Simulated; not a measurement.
Ru

Input

```
crystal:
  lattice:
    - [2.77611175, 0.0, 0.0]
    - [-1.388055875, 2.4041832992, 0.0]
    - [0.0, 0.0, 4.3931676]
  atoms:
    - { symbol: Ru, position: [0.6666666667, 0.3333333333, 0.75] }
    - { symbol: Ru, position: [0.3333333333, 0.6666666667, 0.25] }
hamiltonian:
  xc: rpbe
  pseudopotentials: { kind: paw }
  dispersion: d4
kpoints:
  mp_grid: { grid: [11, 11, 6] }
scf:
  occupations: { method: gaussian, width: 0.05 }
output:
  forces: true
  stress: true
  eigenvalues: true
  write_density: true
  write_potential: true
  elf: true
  volumetric_format: npy
```

Command:

```sh
dft run input.yaml --threads 2 --pin off --max-ram 5120MiB --backend cpu --events-out ev --progress --plain --runs-dir out
```

Below, planes, directions and counts refer to the conventional cell (a = 2.78 Å, b = 2.78 Å, c = 4.39 Å, α = 90.00°, β = 90.00°, γ = 120.00°).

Space group P6₃/mmc; computed pressure about −22 GPa in this cell.

Method: Kohn-Sham DFT of a periodic cell, RPBE with D4, built-in PAW.

What can the converged valence pseudo-density and electron localisation function tell about the bonding?

Answer. Ru–Ru (2.72 Å): the density is about 0.38 e/Å³ at the midpoint; the ELF is about 0.35 at the midpoint.

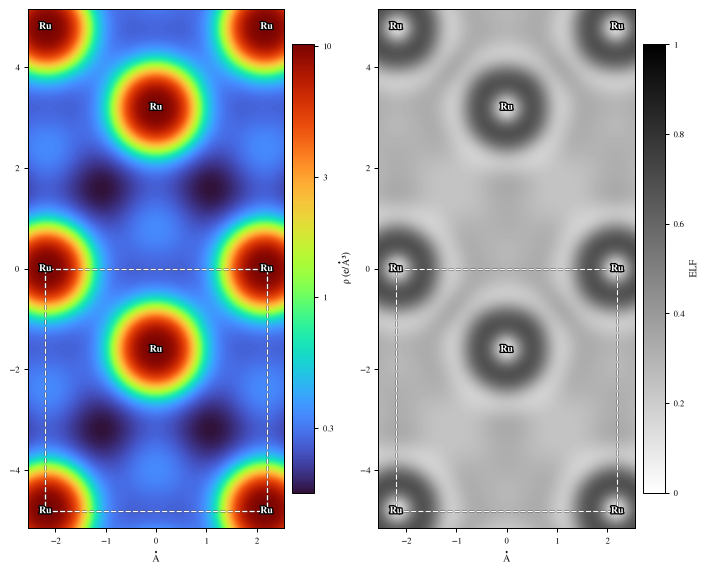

Computed valence pseudo-density and electron localisation function on the (110) plane of the conventional cell, in this order. 

Run time: the RPBE+D4 single point behind this (2 atoms in its input) took 1.7 s of wall time on 2 threads of Arm Neoverse V1, with a peak memory of 0.3 GiB. The host was shared, so the time is rough. The program was a development build.
